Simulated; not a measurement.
# Neighbours in SrTe, shell by shell

SrTe in the cubic space group Fm3̄m, a = 6.667 Å. The picture shows the structure after relaxing cell and atoms with r²SCAN with rVV10 dispersion.

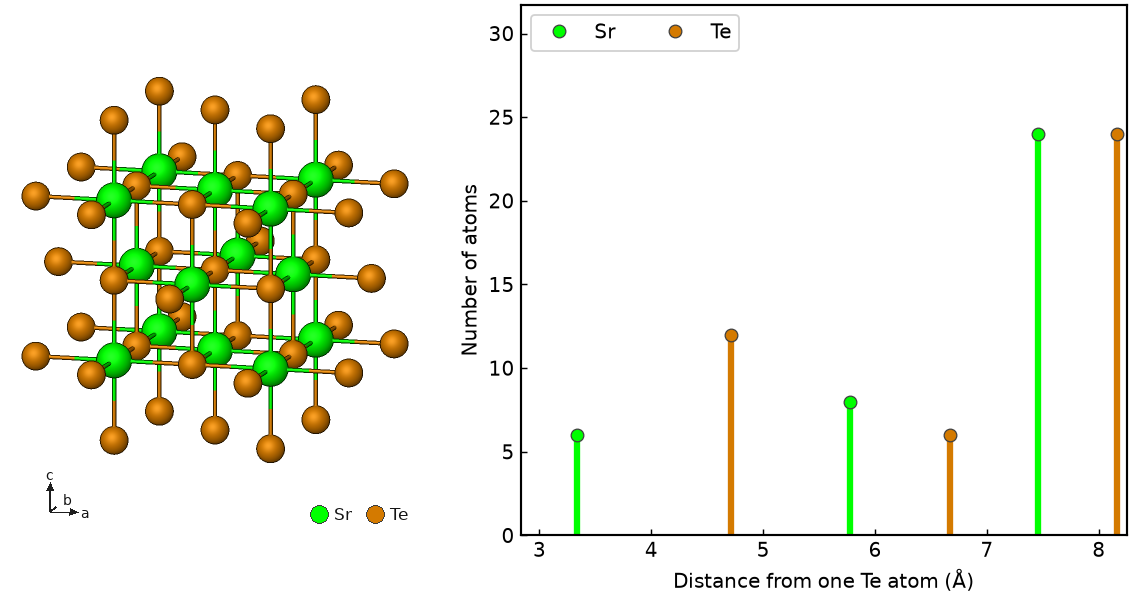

Counting outward from one Te, the atoms come in shells: 6 Sr at 3.33 Å, 12 Te at 4.71 Å, 8 Sr at 5.77 Å and 6 Te at 6.67 Å. A pair distribution function has its peaks at these distances, each broadened by the atoms' motion. The nearest other Te atoms lie 4.71 Å away, 1.41 times as far as the first shell.

| distance (Å) | element | atoms |
| --- | --- | --- |
| 3.333 | Sr | 6 |
| 4.714 | Te | 12 |
| 5.774 | Sr | 8 |
| 6.667 | Te | 6 |
| 7.454 | Sr | 24 |
| 8.165 | Te | 24 |

Cost of the run (cell relaxation, r2SCAN+rVV10, SrTe, 2 atoms, k-mesh 6×6×6, cutoff 500 eV): 64 s of wall time on 4 threads of Intel Xeon at 2.50GHz (Skylake/Cascade Lake), shared host.
